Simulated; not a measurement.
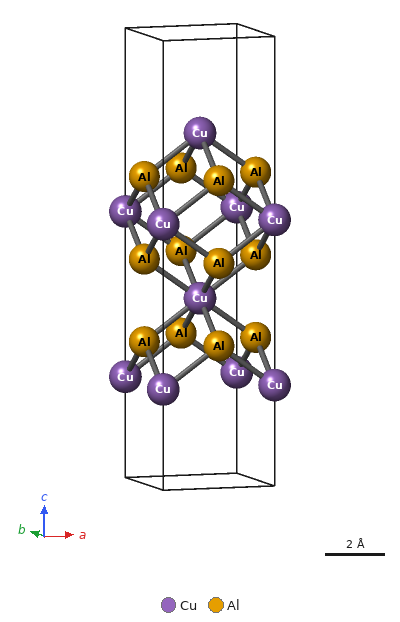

Figure 1. The structure (ball-and-stick view of the cell of the calculation, with the vacuum cut short, seen slightly off an axis). An atom can appear more than once, as a periodic image. Near neighbours in the periodic cell (some may lie outside the picture): Cu has 4 Al at 2.48 Å; Al has 4 Cu at 2.48 Å; Cu has 8 Al at 2.48 Å.

Single-point calculation of Al$_{3}$Cu$_{2}$

Al$_{3}$Cu$_{2}$ (slab, 10 atoms in the cell), computed with DFT LDA, scalar-relativistic, plane waves, PAW, no spin polarisation.

The structure derives from a Materials Project entry. It belongs to a series of runs on one base structure; here: functional: lda. Figures and captions count atoms from 1; the log counts them from 0 in places.

The input
```yaml
crystal:
  lattice:
    - [4.0547150342, 0.0, 0.0]
    - [0.0, 4.0547150342, 0.0]
    - [0.0, 0.0, 23.6009625446]
  atoms:
    - { symbol: Cu, position: [0.0, 0.0, 0.3177836491] }
    - { symbol: Al, position: [0.0, 0.5, 0.3785224327] }
    - { symbol: Al, position: [0.5, 0.0, 0.3785224327] }
    - { symbol: Cu, position: [0.5, 0.5, 0.4392612164] }
    - { symbol: Al, position: [0.5, 0.0, 0.5] }
    - { symbol: Al, position: [0.0, 0.5, 0.5] }
    - { symbol: Cu, position: [0.0, 0.0, 0.5607387836] }
    - { symbol: Al, position: [0.0, 0.5, 0.6214775673] }
    - { symbol: Al, position: [0.5, 0.0, 0.6214775673] }
    - { symbol: Cu, position: [0.5, 0.5, 0.6822163509] }
basis:
  ecutwfc: 420
kpoints:
  mp_grid: { grid: [9, 9, 1] }
hamiltonian:
  xc: lda
scf:
  occupations: { method: gaussian, width: 0.1 }
output:
  forces: true
  stress: true
  eigenvalues: true
  write_density: true
  write_potential: true
  elf: true
  volumetric_format: npy
efield:
  axis: 3
  dipole_correction: true
  ramp_width: 0.04
```

Machine: 2 threads of Intel Xeon (Sapphire Rapids), 64 GiB of memory available, shared host.

Run as:
```bash
dft run input.yaml --threads 2 --pin off --max-ram 5120MiB --backend cpu --events-out ev --progress --plain --runs-dir out
```

Output
```
Engine: dft, x86_64-unknown-linux-gnu
Pseudopotentials: kind: paw
Pseudopotential: Cu, paw, valence charge 19, recommended cutoff 420 eV (normal), Cu.paw
Pseudopotential: Al, paw, valence charge 3, recommended cutoff 420 eV (normal), Al.paw
Functional definition: SPW92
  exchange = slater_x
  correlation = pw_c
Crystal: 10 atoms, lattice volume = 388.017 Å³
Basis set: ecut = 420 eV, 7599 PW (Γ)
Bands: 57, of which v1, the nominal top of the filled ones, is band 47 counted from 1 (46 counted from 0)
Symmetry: 8 space group operations
k-points: 15 of 81
Non-local potential: Cu, projectors of the file, l = 0: 3, l = 1: 2, l = 2: 3, l = 3: 1
Non-local potential: Al, projectors of the file, l = 0: 2, l = 1: 2, l = 2: 1
PAW form: soft (Blöchl's): semilocal exchange-correlation on the pseudo side does not see the compensation charge
PAW frozen core: Cu, regenerated for the run's functional, and the local potential with it (the file was generated under x = pbe(κ = 0.804, μ = 0.2195149727645171), c = pbe(β = 0.06672455060314922))
PAW frozen core: Al, regenerated for the run's functional, and the local potential with it (the file was generated under x = pbe(κ = 0.804, μ = 0.2195149727645171), c = pbe(β = 0.06672455060314922))
PAW one-centre angular grid: Cu, 590 points (default); XC on 64 Gauss nodes
PAW one-centre angular grid: Al, 110 points (default); XC on 64 Gauss nodes
Initial density: superposition of atomic densities (neutral atoms: chi_scale 0, normalization atom), corrected by the library's trained network
Initial wavefunctions: pseudopotential atomic-orbital guess
Functional: x = slater, c = lda
SCF iter   1: F=—  HF=-29297.962317 eV  |F-HF|=—  |Δ(HF+E_count)|=         —  Δρ=5.39e-3  dr2=7.86e-2  ethr=1.77e-3  p=0.000 e·Å  D=2.48e-13 V/Å  ΔV_dip=-0.00 eV  dr2_dipole=7.45e-8  V_vac-E_F(+/−)=4.45/4.45 eV  ⟨swp⟩=10.3  Hψ=3962  notcnv=0
efield: sawtooth ramp at fractional position 0.9800 (placed from the atoms, in the widest stretch of the axis that holds none; the zero of the levels goes with the place), width 0.0400; the density the first Hamiltonian is built on has a dipole p = 0.000 e·Å; the dipole correction subtracts the counter field D = 2.48e-13 V/Å, which shifts the + side's vacuum level by -0.00 eV against the − side's; the planar-averaged density in the ramp window peaks in size at 1.8e-5 e/Å³
preconditioner: auto → LDOS  [metal: Δε(μ)=0.030 eV  Ē_g=6.252 eV  σ=0.100 eV  W_gap=0.16  n_scr=60 (ndim 8)  ℏωp=14.8 eV  f_vac=0.528  D(μ)=7.13/eV (n_scr^D=40)  β→1.0]
SCF iter   2: F=—  HF=-29298.042471 eV  |F-HF|=—  |Δ(HF+E_count)|=   8.02e-2  Δρ=1.30e-2  dr2=3.77e-1  ethr=8.37e-5  p=-0.000 e·Å  D=-3.02e-5 V/Å  ΔV_dip=0.00 eV  dr2_dipole=1.00e-7  V_vac-E_F(+/−)=4.36/4.36 eV  ⟨swp⟩=3.0  Hψ=1929  notcnv=0  defer=45
SCF iter   3: F=—  HF=-29297.958564 eV  |F-HF|=—  |Δ(HF+E_count)|=   8.39e-2  Δρ=3.47e-3  dr2=2.98e-2  ethr=8.37e-5  p=0.000 e·Å  D=1.85e-5 V/Å  ΔV_dip=-0.00 eV  dr2_dipole=5.42e-7  V_vac-E_F(+/−)=4.30/4.30 eV  ⟨swp⟩=2.6  Hψ=1626  notcnv=0  defer=45
SCF iter   4: F=—  HF=-29297.953558 eV  |F-HF|=—  |Δ(HF+E_count)|=   5.01e-3  Δρ=6.64e-4  dr2=1.14e-3  ethr=3.17e-5  p=-0.000 e·Å  D=-1.32e-5 V/Å  ΔV_dip=0.00 eV  dr2_dipole=6.84e-7  V_vac-E_F(+/−)=4.29/4.29 eV  ⟨swp⟩=2.0  Hψ=1165  notcnv=0  defer=21
SCF iter   5: F=—  HF=-29297.953454 eV  |F-HF|=—  |Δ(HF+E_count)|=   1.04e-4  Δρ=4.94e-4  dr2=6.42e-4  ethr=1.22e-6  p=0.000 e·Å  D=5.24e-5 V/Å  ΔV_dip=-0.00 eV  dr2_dipole=1.12e-5  V_vac-E_F(+/−)=4.29/4.29 eV  ⟨swp⟩=2.8  Hψ=1787  notcnv=0  defer=21
SCF iter   6: F=—  HF=-29297.953321 eV  |F-HF|=—  |Δ(HF+E_count)|=   1.33e-4  Δρ=9.32e-5  dr2=3.45e-5  ethr=6.82e-7  p=-0.000 e·Å  D=-4.89e-6 V/Å  ΔV_dip=0.00 eV  dr2_dipole=1.32e-8  V_vac-E_F(+/−)=4.29/4.29 eV  ⟨swp⟩=2.0  Hψ=1114  notcnv=0  defer=21
SCF iter   7: F=—  HF=-29297.953444 eV  |F-HF|=—  |Δ(HF+E_count)|=   1.23e-4  Δρ=3.27e-5  dr2=3.67e-6  ethr=3.68e-8  p=-0.000 e·Å  D=-4.24e-6 V/Å  ΔV_dip=0.00 eV  dr2_dipole=1.59e-8  V_vac-E_F(+/−)=4.29/4.29 eV  ⟨swp⟩=2.0  Hψ=1408  notcnv=0  defer=21
SCF iter   8: F=—  HF=-29297.953447 eV  |F-HF|=—  |Δ(HF+E_count)|=   3.27e-6  Δρ=5.96e-5  dr2=8.78e-6  ethr=3.90e-9  p=-0.000 e·Å  D=-9.50e-6 V/Å  ΔV_dip=0.00 eV  dr2_dipole=7.59e-8  V_vac-E_F(+/−)=4.29/4.29 eV  ⟨swp⟩=2.1  Hψ=1518  notcnv=0  defer=21  recentre
SCF iter   9: F=—  HF=-29297.953446 eV  |F-HF|=—  |Δ(HF+E_count)|=   1.45e-6  Δρ=7.49e-6  dr2=3.12e-7  ethr=3.90e-9  p=-0.000 e·Å  D=-2.43e-6 V/Å  ΔV_dip=0.00 eV  dr2_dipole=9.77e-9  V_vac-E_F(+/−)=4.29/4.29 eV  ⟨swp⟩=2.0  Hψ=1363  notcnv=0  defer=21
SCF iter  10: F=-29297.953446 eV  HF=-29297.953446 eV  |F-HF|=6.47e-8  |Δ(HF+E_count)|=   6.25e-8  Δρ=4.41e-6  dr2=7.00e-8  ethr=1.06e-10  p=-0.000 e·Å  D=-2.84e-6 V/Å  ΔV_dip=0.00 eV  dr2_dipole=2.47e-10  V_vac-E_F(+/−)=4.29/4.29 eV  ⟨swp⟩=19.7  Hψ=6966  notcnv=0
SCF 1 converged in 10 iterations: F = -29297.953446 eV  dr2 = 7.00e-8
  greatest PAW one-centre occupation: 1.000 electrons in one spin orbital (limit 2), on the Cu atom at site 0 (counted from 0), in its partial waves of l = 0
```

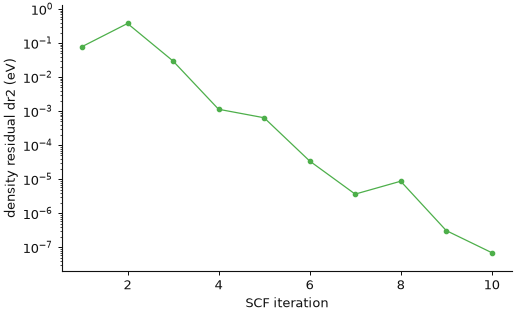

Figure 2. Convergence of the self-consistent field: density residual dr2 against the SCF iteration. The residual falls unevenly and jumps up by a factor of two or more 2 times on the way down.

```
WARN: The output density's exchange-correlation potential varies sharply where the density is thin. Do not read a vacuum level from v_tot or v_xc, or from such a field of the output density. On a cell that repeats whose density bears no net charge and no dipole along the vacuum's axis use v_es (v_loc + v_h of the components); under efield.dipole_correction with no amplitude use v_es + v_field, which holds any external_charges[].barrier, or the levels of the report's work_function block, which leave it out; under a non-zero efield.amplitude the vacuum is tilted and has no level; on a cell that repeats and bears such a dipole with no correction it is tilted too, and efield.dipole_correction with no amplitude gives each side of its ramp a level where efield: is served; in a cell that repeats whose density bears a net charge (total_charge, or a fill off its count) it is curved and has none; of a slab under crystal.periodic whose density bears no net charge use v_es, which has a level on each side, short of where the two are joined; of another it falls or rises all the way out and has none; of a slab beside external_charges read slab_vacuum_level instead, which it has where they leave it neutral. The grid or the basis barely resolves most such structure, and the values can differ between equally converged runs; as a rule a tighter scf.convergence.dr2_threshold does not remove it. Where the density itself ripples (under the LDA too) a higher basis.ecutwfc lessens it. The files hold the spikes' plane waves up to the density's cutoff. Files: v_tot_of_output_density and the like, and their columns of v_z.tsv (output.write_potential); v_xc_of_output_density and the like, and their columns of v_comp_z.tsv (output.write_potential_components). Measured: with its Gaussian average of σ = 0.25 Å subtracted twice, the exchange-correlation potential is over 0.1 eV at 270 of the grid points where the equally averaged density (valence and model cores) is under 1e-3 e/Å³, and 0.210 eV at the most among them, at an averaged density of 9.3e-6 e/Å³. The input density's (outcome.potential() and, of a run that writes arrays, v_tot and v_xc) is over 0.1 eV, so measured, at 275 points of its own thin density, 0.224 eV at the most. See output.write_potential in the manual, Limitations
SCF converged after 10 iterations
Free energy (F): -29297.953446 eV
Harris-Foulkes:  -29297.953446 eV  (|F-HF|=6.47e-8)
Internal energy: -29297.916993 eV  (E = F + TS)
E sigma→0 (E₀):  -29297.935219 eV
Entropy (-TS):   -0.036453 eV (-3.645 meV/atom)
Fermi energy:    1.245736 eV
Dipole field:    D = -0.000018 V/Å  (p = -0.000039 e·Å, saw-weighted, corrected)
Work function:   Φ+ = 4.2860 eV   Φ− = 4.2855 eV
Levels:          The Fermi level and band energies are counted from a zero that moves with the ramp; work functions are not
--- Per-component energies (eV) ---
  E_band       = -2698.867392
  E_kinetic    = 1337.689127
  E_local      = -81249.810253  (includes V_loc(G=0)·N_el)
  E_nonlocal   = 1633.263812
  E_hartree    = 39017.438240
  E_xc         = -589.165577
  E_vxc        = -633.801716  (∫ρ·V_xc dr)
  E_paw        = -9026.271521  (= ΣΔE_a)
  E_vpaw       = -1821.073588  (= ΣTr[D̂ρ^β])
  E_aug_tail   = 0.000780  (compensation charges beyond the density's cutoff)
  E_efield     = 0.000000  (sawtooth field / dipole correction)
  E_vefield    = 0.000000  (∫n·V_field dr)
  E_ewald      = 19576.805460
  E_core_change = 2.132940  (= ΣΔE_core)
  E_smearing   = -0.036453  (= −TS)
  E_closure    = -0.000000  (closes the sum)
  Σ components = -29297.953446   (vs F -29297.953446, Δ=0.00e0)
--- Forces (eV/Å), atoms counted from 1 ---
  atom   1  Cu    -0.00000000     0.00000000     0.95000493
  atom   2  Al    -0.00000000     0.00000000    -0.32933257
  atom   3  Al    -0.00000000     0.00000000    -0.32933257
  atom   4  Cu    -0.00000000     0.00000000     0.03241628
  atom   5  Al     0.00000000     0.00000000     0.00000709
  atom   6  Al    -0.00000000     0.00000000     0.00000709
  atom   7  Cu     0.00000000     0.00000000    -0.03242272
  atom   8  Al     0.00000000     0.00000000     0.32929255
  atom   9  Al     0.00000000     0.00000000     0.32929255
  atom  10  Cu     0.00000000     0.00000000    -0.94983687
  max |Σ_I F_I| component: 9.57e-5 eV/Å
--- Stress (GPa, compression-positive) ---
       -1.775353       0.000000       0.000000
        0.000000      -1.775353       0.000000
        0.000000       0.000000      -1.852880
  P = ⅓ Tr σ = -1.8012 GPa (-18.012 kbar)
--- Band table (eV; the first three rows and the last of 15) ---
  k-point 0: bands = ["-111.7526", "-111.7525", "-110.6395", "-110.6393", "-69.5542", "-69.5542", "-69.5541", "-69.5541", "-69.5304", "-69.5303", "-68.4830", "-68.4827", "-68.4547", "-68.4547", "-68.4545", "-68.4545", "-8.6270", "-7.5629", "-5.9640", "-3.8395", "-3.7873", "-3.4953", "-3.2358", "-3.2358", "-3.0041", "-3.0041", "-2.8796", "-2.7126", "-2.6314", "-2.4269", "-2.1167", "-2.1146", "-1.9997", "-1.9997", "-1.9427", "-1.9427", "-1.9286", "-1.7299", "-1.5695", "-1.5693", "-0.8158", "-0.1143", "-0.1143", "1.1730", "1.1730", "1.2815", "1.8891", "2.7001", "2.8920", "2.9462", "2.9462", "3.1742", "3.8068", "4.2946", "4.3866", "5.0655", "5.0655"]
  k-point 1: bands = ["-111.7526", "-111.7525", "-110.6395", "-110.6393", "-69.5542", "-69.5542", "-69.5541", "-69.5541", "-69.5304", "-69.5303", "-68.4830", "-68.4827", "-68.4548", "-68.4547", "-68.4545", "-68.4545", "-8.5171", "-7.4570", "-5.8707", "-3.8463", "-3.7489", "-3.5116", "-3.2672", "-3.2237", "-3.0393", "-3.0092", "-2.8372", "-2.7216", "-2.6612", "-2.5061", "-2.1615", "-2.1556", "-1.9918", "-1.9790", "-1.9493", "-1.9371", "-1.8977", "-1.7397", "-1.5822", "-1.5810", "-0.8317", "-0.7561", "-0.0020", "0.3820", "1.2557", "1.2624", "1.9453", "2.3861", "2.8541", "3.0235", "3.4715", "3.7867", "3.9663", "4.0868", "4.7650", "5.0342", "5.1938"]
  k-point 2: bands = ["-111.7526", "-111.7525", "-110.6395", "-110.6393", "-69.5542", "-69.5542", "-69.5541", "-69.5541", "-69.5304", "-69.5303", "-68.4830", "-68.4827", "-68.4548", "-68.4547", "-68.4546", "-68.4545", "-8.1897", "-7.1438", "-5.6004", "-4.1564", "-3.6284", "-3.5508", "-3.3342", "-3.1914", "-3.0927", "-3.0246", "-2.8397", "-2.7634", "-2.7441", "-2.7242", "-2.3693", "-2.1591", "-1.9930", "-1.9370", "-1.9341", "-1.9223", "-1.8129", "-1.7662", "-1.6141", "-1.6102", "-1.3592", "-1.1365", "-0.1066", "0.3111", "0.3249", "1.5178", "1.8643", "2.2571", "2.7815", "3.2173", "3.2435", "3.9824", "4.1199", "4.6600", "5.3773", "5.4985", "5.7550"]
  k-point 14: bands = ["-111.7526", "-111.7525", "-110.6395", "-110.6393", "-69.5542", "-69.5542", "-69.5541", "-69.5541", "-69.5304", "-69.5303", "-68.4829", "-68.4827", "-68.4548", "-68.4548", "-68.4546", "-68.4546", "-5.2723", "-4.5988", "-4.5172", "-4.1825", "-4.0235", "-3.9673", "-3.8255", "-3.6840", "-3.3883", "-3.2241", "-2.8513", "-2.8123", "-2.6503", "-2.5321", "-2.5005", "-2.4370", "-2.2932", "-2.2590", "-2.0581", "-1.9014", "-1.8849", "-1.7340", "-1.6519", "-1.6517", "-1.5281", "-1.4715", "-1.4503", "-1.3496", "-0.8944", "-0.5957", "-0.0600", "0.3161", "0.5318", "0.7445", "2.5980", "2.9570", "3.7150", "3.9473", "4.6153", "4.8980", "5.8323"]
```

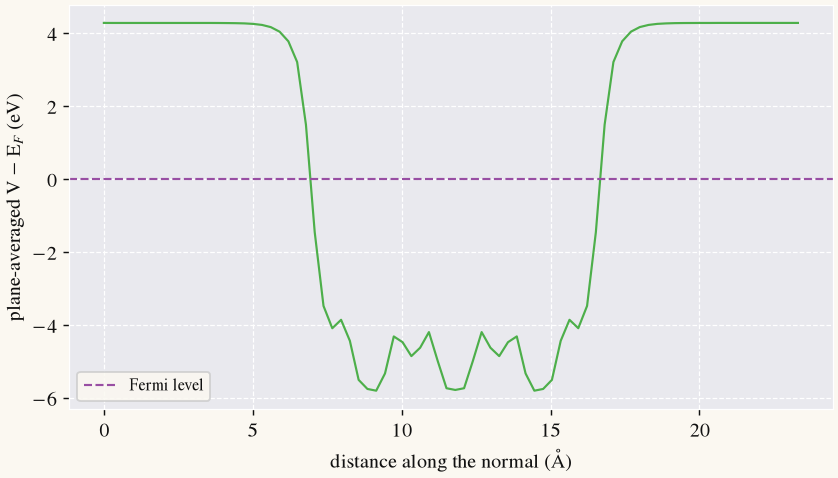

Figure 3. Plane average of the electrostatic potential energy of an electron across the cell, from the Fermi level. The vacuum level lies 4.29 eV above the Fermi level.

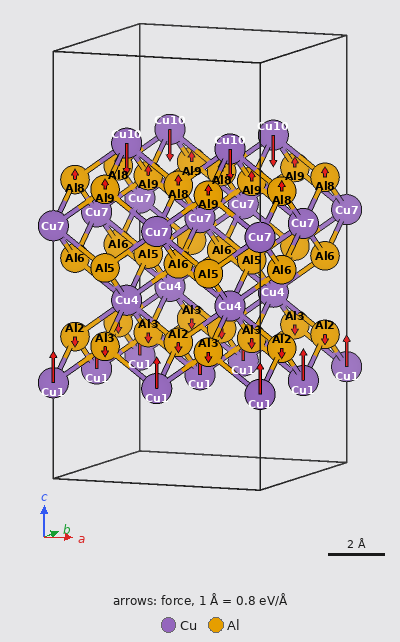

Figure 4. Forces on the atoms as red arrows (ball-and-stick view of the 2 × 2 repeat of the cell, with the vacuum cut short, seen slightly off an axis; atoms are numbered from 1 in the order of the input); the smallest are left out. The largest act on Cu1, Cu10 (0.95 eV/Å); Al2, Al3, Al8, Al9 (0.33 eV/Å). The geometry is not a stationary point of this energy.

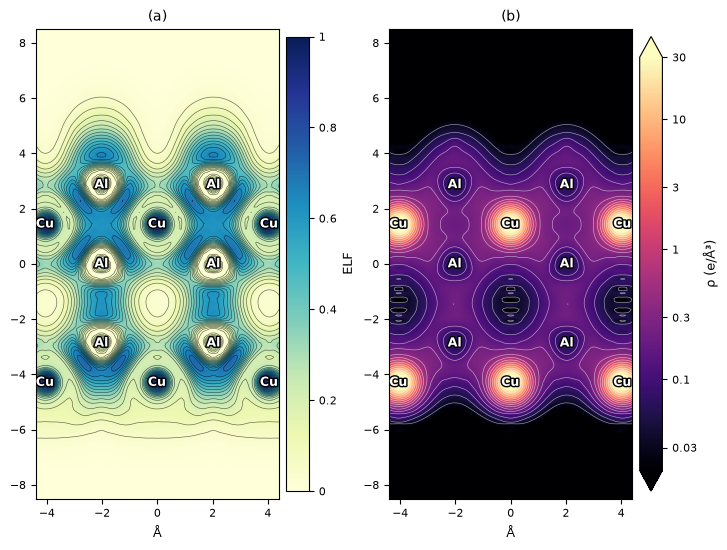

Figure 5. (a) electron localisation function; (b) valence electron density on the (010) plane of the calculation cell, a cut from vacuum to vacuum. Atoms in the plane: Cu and Al. Al–Cu (2.48 Å): ρ is about 0.32 e/Å³ halfway; the ELF is about 0.50 at the midpoint (metallic bonding. The density dies away to nearly zero in the vacuum. The strong features right at Cu lie inside the PAW spheres (semicore, d or f shells) and say nothing about bonding. The fields are those of the smooth PAW valence density.

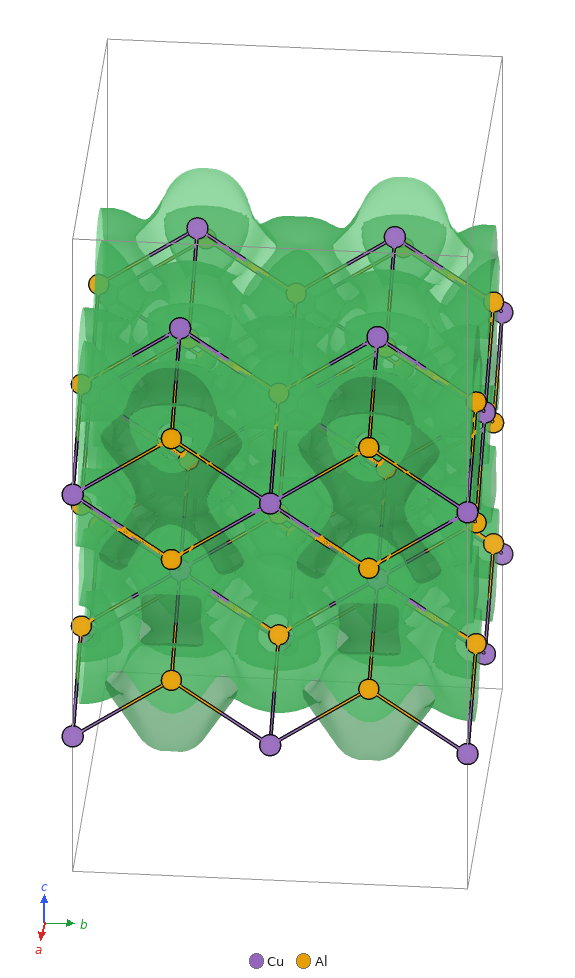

Figure 6. Isosurface of the electron localisation function at 0.45 (green), seen at an oblique angle. Only the valence region is drawn (cores and ρ < 0.01 e/Å³ removed). Sticks mark near contacts. Along the contacts the grid gives the following. Al–Cu (2.48 Å): the ELF peaks at about 0.70 between the atoms.

Key numbers

| quantity | value |
| --- | --- |
| outcome | converged |
| electrons treated | 94 |
| free energy | −29297.9534 eV |
| work function, top face | 4.29 eV |
| work function, bottom face | 4.29 eV |
| Fermi energy | 1.246 eV |
| gap on the k-point mesh | none (metallic) |
| work function (upper face) | 4.29 eV |
| largest force (length of the vector) | 0.950 eV/Å |
| wall time | 19 s (CPU time 36 s) |
| peak memory | 0.71 GiB |

Notes

Warnings of the run: the exchange-correlation potential is rough where the density is thin.
